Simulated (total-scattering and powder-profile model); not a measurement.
# Small-angle scattering by a nanoparticle of K₃Ni₂O₄

A sphere 2 nm across, with 263 atoms, was cut from crystalline K₃Ni₂O₄, and its scattering of X-rays was summed over all pairs of atoms. It lies in vacuum.

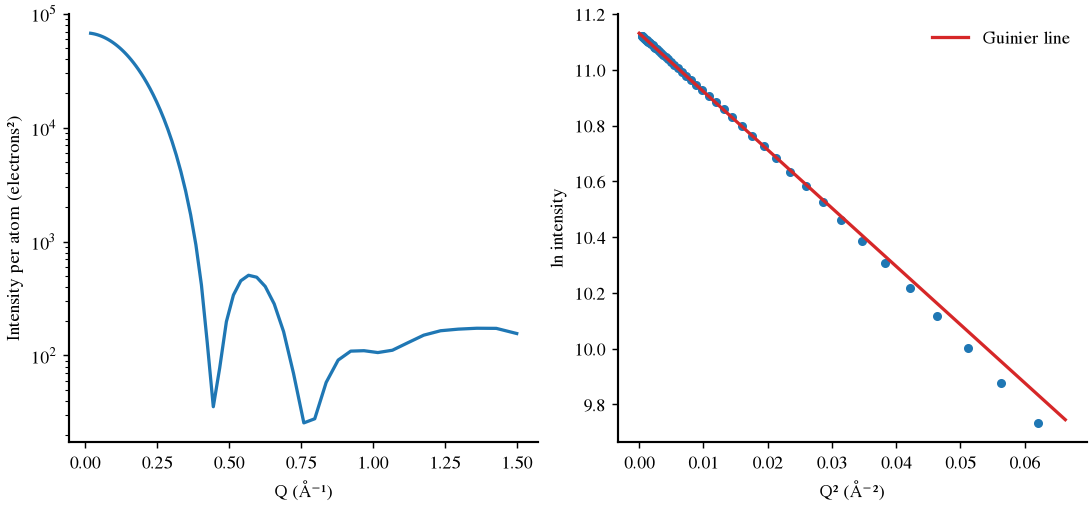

At small Q the intensity follows exp(−Q²R_g²/3). The slope of ln I against Q² is −20.9 Å², so R_g = √(3 × 20.9) = 7.9 Å; the atoms' positions give 7.8 Å. For a smooth sphere R_g = √(3/5) R, 7.7 Å for the radius of 10 Å. The first minimum, at 0.45 Å⁻¹, tells the size too: a sphere has it where QR = 4.49, so R = 10.0 Å.

Values given without a source come from calculations.
